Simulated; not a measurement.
# SrO: Seebeck coefficient against doping

SrO, cubic, space group Fm3̄m (No. 225), with a = 5.133 Å. The bands were computed in Quantum ESPRESSO with PBEsol on 18 × 18 × 18 k-points. The curves assume rigid bands and one relaxation time τ for all carriers.

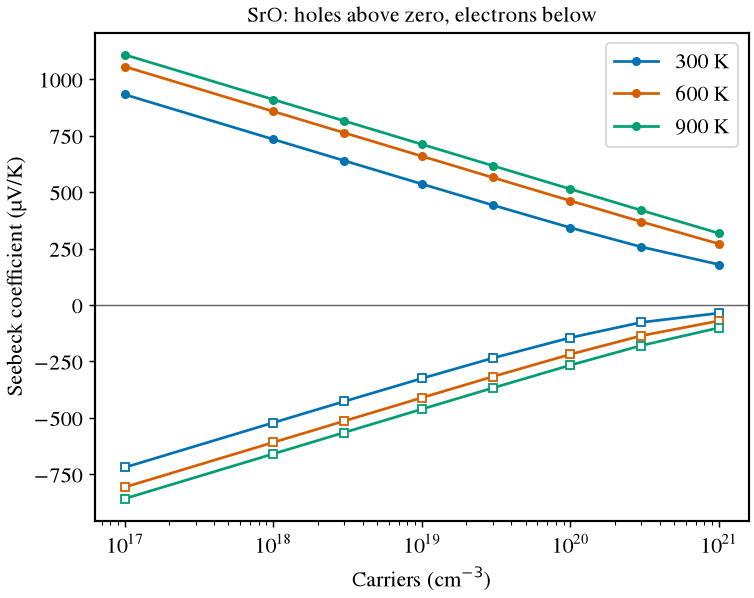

With 10²⁰ carriers per cm³ at 300 K, holes give 343 µV/K and electrons −145 µV/K. The density-of-states masses at 300 K, all valleys counted, are 4.4 m_e for holes and 1.2 m_e for electrons; the heavier side has the larger |S|. Between 10¹⁸ and 10¹⁹ cm⁻³ |S| of electrons falls by 196 µV/K, close to (k_B/e) ln 10 = 198 µV/K, the step per tenfold doping when carriers are few enough for Boltzmann statistics. From 10²⁰ to 10²¹ cm⁻³ |S| of electrons falls by only 109 µV/K; at the heavier doping the Fermi level lies 0.30 eV inside the band. Heating from 300 to 900 K raises |S| at every doping shown.

Wall times in the study that this comes from, which may hold more runs than are used here (Quantum ESPRESSO's pw.x, PBEsol, SrO, 2 atoms, cutoff 84 Ry), all on 4 MPI ranks of Intel Xeon 6975P-C (Granite Rapids), shared host:

| run | k-mesh | dense mesh | wall time |
| --- | --- | --- | --- |
| SCF | 8×8×8 | – | 4.2 s |
| states at fixed density | 18×18×18 | 18×18×18 | 14 s |
| bands at fixed density | – | – | 15 s |

Each time is that of one step. Some steps read the files of earlier runs, which need not all be listed here.

[This study's Quantum ESPRESSO runs used version 7.5.]
